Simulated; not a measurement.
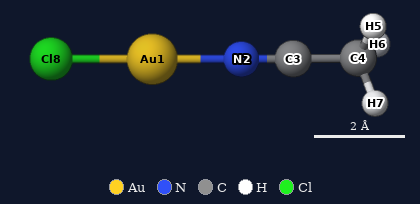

Fig. 1: The structure (ball-and-stick view, seen on its broad side; atoms are numbered from 1 in the order of the input). Sticks mark near contacts. Bond lengths as drawn: Au–Cl 2.25 Å, Au–N 1.98 Å, C–C 1.45 Å, C–H 1.10 Å and C–N 1.15 Å.

Single-point calculation, with input and output: C$_{2}$H$_{3}$AuClN

- system: C$_{2}$H$_{3}$AuClN (Au(NCMe)Cl)
- method: RKS PBE-D4/def2-SVP

The geometry comes from this level: PBE0-D4/def2-SVP.

## The input
```yaml
crystal:
  periodic: [false, false, false]
  atoms:
    - {symbol: Au, position_ang: [-0.011572, 0.002647, -2.790472]}
    - {symbol: N, position_ang: [-0.011550, -0.007010, -0.807598]}
    - {symbol: C, position_ang: [-0.003527, -0.004459, 0.345555]}
    - {symbol: C, position_ang: [0.006355, -0.002739, 1.791828]}
    - {symbol: H, position_ang: [0.270351, 0.998079, 2.163551]}
    - {symbol: H, position_ang: [0.744717, -0.728713, 2.162332]}
    - {symbol: H, position_ang: [-0.987990, -0.276079, 2.173958]}
    - {symbol: Cl, position_ang: [-0.006775, 0.018274, -5.039134]}
basis:
  gaussian: {orbitals: def2-SVP, initial_orbitals: start.molden}
hamiltonian: {xc: pbe, dispersion: d4}
scf: {omitted_lower_state_checks: [starts]}
output: {orbitals: {seedname: orbitals}}
```

Run on 4 threads of Arm Neoverse V2, 23 GiB of memory available, shared host.

Launched with:
```bash
dft run in.yaml --threads 4 --pin off --events-out ev --progress --plain --max-ram 3916MiB
```

## Log
```
Functional definition: PBE
  name "PBE"
  cite "Perdew, Burke & Ernzerhof, Phys. Rev. Lett. 77, 3865 (1996) doi:10.1103/PhysRevLett.77.3865"
  parent pbe
  parameter kappa = 0.804
  parameter beta = 0.06672455060314922
  exchange = pbe_x(kappa = kappa, mu = beta*pi^2/3)
  correlation = pbe_c(beta = beta)
these checks for a lower state are left out or cut short: starts
1177 factors; their error is unknown
mean field evaluation 1: about -19815.1099 eV, gradient 1.1e1 eV
mean field evaluation 2: about -19815.3499 eV, gradient 2.5e-1 eV
mean field evaluation 4: about -19815.3071 eV, gradient 4.4e-4 eV
mean field -19815.30708712 eV, -728.1991041541 hartree, gradient 1.9e-5 eV, S^2 0.000000; 0 other end points of the search recorded, 0 dependent functions left out
reference -19815.30713034 eV, -728.1991057425 hartree; 29, 29 occupied and 78, 78 virtual orbitals, 1177 factors
Total energy: -19815.47942572 eV, -728.2054374808 hartree
Checks for a lower state left out: starts
```

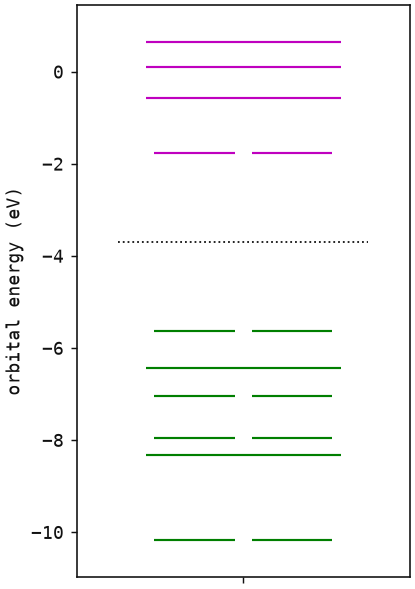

Fig. 2: Orbital energies near the frontier; the dotted line parts filled from empty levels, and levels within 0.02 eV of each other stand side by side. Highest filled −5.62 eV, lowest empty −1.76 eV, 3.86 eV apart.

## Summary

```tsv
quantity	value
outcome	converged
total energy	−19815.4794 eV
mean-field energy	−19815.3071 eV
dispersion energy	−0.1723 eV
SCF solution under orbital rotations	stable
HOMO	−5.62 eV
LUMO	−1.76 eV
wall time	0.8 s (CPU time 2.7 s)
peak memory	0.14 GiB
```
